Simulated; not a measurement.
# SiO2 (P3_221): the host for defect calculations, part 3 of 3

Aim: the runs on the perfect crystal SiO2 (P3_221) that a defect calculation needs first.

Plane-wave PAW DFT, PBEsol; relaxation of the defect-free supercell in its symmetry; PAW set soft_1 (the session's first sound run).

So far: Starting point; Defect free supercell relaxed in its symmetry; Defect free supercell relaxed from displaced atoms; Host on a dense mesh.

## (5) Defect free supercell at the zone centre

Level of this step: plane-wave PAW DFT, PBEsol; single point of the defect-free host, a test of the k-point sampling; PAW set soft_1.

System of this step: SiO2 (P3_221). The cell holds 72 atoms: 24 Si and 48 O. Its edges and angles: a = 9.896 Å, b = 9.896 Å, c = 10.882 Å, α = 90.0°, β = 90.0°, γ = 120.0°.

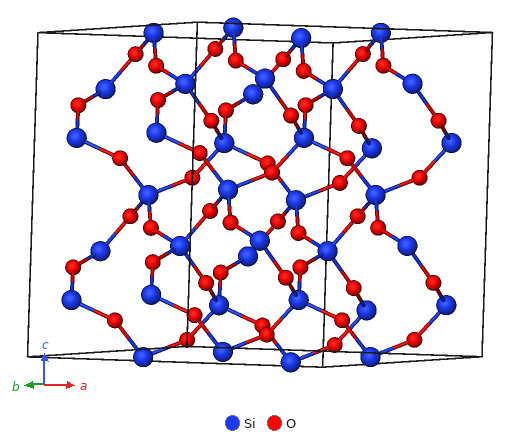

The cell of this step (silicon blue, oxygen red). Some periodic images of atoms are drawn too.

The input, pristine.sampling_gamma/input.yaml:

```yaml
crystal:
  lattice:
    - [9.8964740142, 0.0, 0.0]
    - [-4.9482370071, 8.5705979042, 0.0]
    - [0.0, 0.0, 10.882482169]
  atoms:
    - { symbol: Si, position: [0.0, 0.2351313908, 0.1666666666] }
    - { symbol: Si, position: [0.2648686092, 0.2648686092, 0.0] }
    - { symbol: Si, position: [0.2351313908, 0.0, 0.3333333334] }
    - { symbol: O, position: [0.0726788064, 0.3664325837, 0.2739904843] }
    - { symbol: O, position: [0.2937537774, 0.4273211936, 0.440657151] }
    - { symbol: O, position: [0.1335674163, 0.2062462226, 0.1073238176] }
    - { symbol: O, position: [0.2062462226, 0.1335674163, 0.3926761824] }
    - { symbol: O, position: [0.4273211936, 0.2937537774, 0.059342849] }
    - { symbol: O, position: [0.3664325837, 0.0726788064, 0.2260095157] }
    - { symbol: Si, position: [0.0, 0.2351313908, 0.6666666666] }
    - { symbol: Si, position: [0.2648686092, 0.2648686092, 0.5] }
    - { symbol: Si, position: [0.2351313908, 0.0, 0.8333333333] }
    - { symbol: O, position: [0.0726788064, 0.3664325837, 0.7739904843] }
    - { symbol: O, position: [0.2937537774, 0.4273211936, 0.940657151] }
    - { symbol: O, position: [0.1335674163, 0.2062462226, 0.6073238176] }
    - { symbol: O, position: [0.2062462226, 0.1335674163, 0.8926761824] }
    - { symbol: O, position: [0.4273211936, 0.2937537774, 0.559342849] }
    - { symbol: O, position: [0.3664325837, 0.0726788064, 0.7260095157] }
    - { symbol: Si, position: [0.0, 0.7351313908, 0.1666666666] }
    - { symbol: Si, position: [0.2648686092, 0.7648686092, 0.0] }
    - { symbol: Si, position: [0.2351313908, 0.5, 0.3333333334] }
    - { symbol: O, position: [0.0726788064, 0.8664325837, 0.2739904843] }
    - { symbol: O, position: [0.2937537774, 0.9273211936, 0.440657151] }
    - { symbol: O, position: [0.1335674163, 0.7062462226, 0.1073238176] }
    - { symbol: O, position: [0.2062462226, 0.6335674163, 0.3926761824] }
    - { symbol: O, position: [0.4273211936, 0.7937537774, 0.059342849] }
    - { symbol: O, position: [0.3664325837, 0.5726788064, 0.2260095157] }
    - { symbol: Si, position: [0.0, 0.7351313908, 0.6666666666] }
    - { symbol: Si, position: [0.2648686092, 0.7648686092, 0.5] }
    - { symbol: Si, position: [0.2351313908, 0.5, 0.8333333333] }
    - { symbol: O, position: [0.0726788064, 0.8664325837, 0.7739904843] }
    - { symbol: O, position: [0.2937537774, 0.9273211936, 0.940657151] }
    - { symbol: O, position: [0.1335674163, 0.7062462226, 0.6073238176] }
    - { symbol: O, position: [0.2062462226, 0.6335674163, 0.8926761824] }
    - { symbol: O, position: [0.4273211936, 0.7937537774, 0.559342849] }
    - { symbol: O, position: [0.3664325837, 0.5726788064, 0.7260095157] }
    - { symbol: Si, position: [0.5, 0.2351313908, 0.1666666666] }
    - { symbol: Si, position: [0.7648686092, 0.2648686092, 0.0] }
    - { symbol: Si, position: [0.7351313908, 0.0, 0.3333333334] }
    - { symbol: O, position: [0.5726788064, 0.3664325837, 0.2739904843] }
    - { symbol: O, position: [0.7937537774, 0.4273211936, 0.440657151] }
    - { symbol: O, position: [0.6335674163, 0.2062462226, 0.1073238176] }
    - { symbol: O, position: [0.7062462226, 0.1335674163, 0.3926761824] }
    - { symbol: O, position: [0.9273211936, 0.2937537774, 0.059342849] }
    - { symbol: O, position: [0.8664325837, 0.0726788064, 0.2260095157] }
    - { symbol: Si, position: [0.5, 0.2351313908, 0.6666666666] }
    - { symbol: Si, position: [0.7648686092, 0.2648686092, 0.5] }
    - { symbol: Si, position: [0.7351313908, 0.0, 0.8333333333] }
    - { symbol: O, position: [0.5726788064, 0.3664325837, 0.7739904843] }
    - { symbol: O, position: [0.7937537774, 0.4273211936, 0.940657151] }
    - { symbol: O, position: [0.6335674163, 0.2062462226, 0.6073238176] }
    - { symbol: O, position: [0.7062462226, 0.1335674163, 0.8926761824] }
    - { symbol: O, position: [0.9273211936, 0.2937537774, 0.559342849] }
    - { symbol: O, position: [0.8664325837, 0.0726788064, 0.7260095157] }
    - { symbol: Si, position: [0.5, 0.7351313908, 0.1666666666] }
    - { symbol: Si, position: [0.7648686092, 0.7648686092, 0.0] }
    - { symbol: Si, position: [0.7351313908, 0.5, 0.3333333334] }
    - { symbol: O, position: [0.5726788064, 0.8664325837, 0.2739904843] }
    - { symbol: O, position: [0.7937537774, 0.9273211936, 0.440657151] }
    - { symbol: O, position: [0.6335674163, 0.7062462226, 0.1073238176] }
    - { symbol: O, position: [0.7062462226, 0.6335674163, 0.3926761824] }
    - { symbol: O, position: [0.9273211936, 0.7937537774, 0.059342849] }
    - { symbol: O, position: [0.8664325837, 0.5726788064, 0.2260095157] }
    - { symbol: Si, position: [0.5, 0.7351313908, 0.6666666666] }
    - { symbol: Si, position: [0.7648686092, 0.7648686092, 0.5] }
    - { symbol: Si, position: [0.7351313908, 0.5, 0.8333333333] }
    - { symbol: O, position: [0.5726788064, 0.8664325837, 0.7739904843] }
    - { symbol: O, position: [0.7937537774, 0.9273211936, 0.940657151] }
    - { symbol: O, position: [0.6335674163, 0.7062462226, 0.6073238176] }
    - { symbol: O, position: [0.7062462226, 0.6335674163, 0.8926761824] }
    - { symbol: O, position: [0.9273211936, 0.7937537774, 0.559342849] }
    - { symbol: O, position: [0.8664325837, 0.5726788064, 0.7260095157] }
basis:
  ecutwfc: 420
  xc_grid: 2
hamiltonian:
  xc: pbesol
  pseudopotentials: { kind: paw, paw: { folder: soft_1 }, xc_functional: pbe }
kpoints:
  mp_grid: { grid: [1, 1, 1] }
scf:
  occupations: { method: fermi_dirac, width: 0.01 }
  max_iter: 100
  lower_state_search: "off"
checkpoint:
  write: "../pristine.sampling_gamma.run"
  compress: false
  write_wavefunctions: false
  write_every: 100000
```

Run with:

```
$ dft run input.yaml --threads 8 --pin off --max-ram 18841MiB --backend cpu --events-out ev --progress --plain --runs-dir out
```

Numbers of over 12 decimals in the logs are rounded to 6 here.

What it wrote:

```text
[...]
Crystal: 72 atoms, lattice volume = 923.038 Å³
Basis set: ecut = 420 eV, 18049 PW (Γ), exchange–correlation on 144×144×150 points (8 copies of the dense FFT grid, shifted against one another)
Bands: 264, of which v1, the nominal top of the filled ones, is band 192 counted from 1 (191 counted from 0)
Symmetry: 48 space group operations
[...]
k-points: 1
[...]
SCF iter   1: F=—  HF=-41953.546448 eV  |F-HF|=—  |Δ(HF+E_count)|=         —  Δρ=1.22e-1  dr2=1.24e2  ethr=3.10e-3  ⟨swp⟩=6.0  Hψ=1175  notcnv=0  defer=23
[...]
SCF iter   8: F=-41918.967999 eV  HF=-41918.967999 eV  |F-HF|=8.35e-8  |Δ(HF+E_count)|=   3.50e-6  Δρ=3.16e-6  dr2=8.88e-8  ethr=2.60e-11  ⟨swp⟩=4.0  Hψ=726  notcnv=0
SCF 1 converged in 8 iterations: F = -41918.967999 eV  dr2 = 8.88e-8
[...]
SCF converged after 8 iterations
Free energy (F): -41918.967999 eV
[...]
Internal energy: -41918.967999 eV  (E = F + TS)
E sigma→0 (E₀):  -41918.967999 eV
Fermi energy:    5.096522 eV
[...]
```

Run time: 1.6 s. Hardware: 8 threads of Intel Xeon 6975P-C (Granite Rapids), shared host; peak memory 1.1 GiB; 9.4 s of CPU time.

## (6) What came out

* supercell relaxed in its symmetry less the displaced and relaxed one: 0.000 eV
* energy an atom at the zone centre alone less that on the dense mesh: 0.001 eV

Step 3: The energy fell by 4.739 eV from the randomly displaced start; against the sites as typed, O5 ends farthest off, by 0.01 Å, once the mean shift is taken out. The displaced cell ends within 0.01 eV of the symmetric one relaxed in its symmetry, so no lower structure shows in this supercell. All at zero temperature.

[Logs are printed without paths, hosts, clocks, repeated set-up lines and the standing remarks that a program may print on its own settings, such as how far it seeks lower states.]

[Hosts, paths, dates, database ids (printed as entryN), source tags and the programs' standing remarks are cut or masked in the printed files.]

[Runs of the host that timed out are not shown.]

[For some hosts the program warned that the k-mesh of the response run may be too coarse for force constants and the static dielectric constant; such warnings are not always shown.]
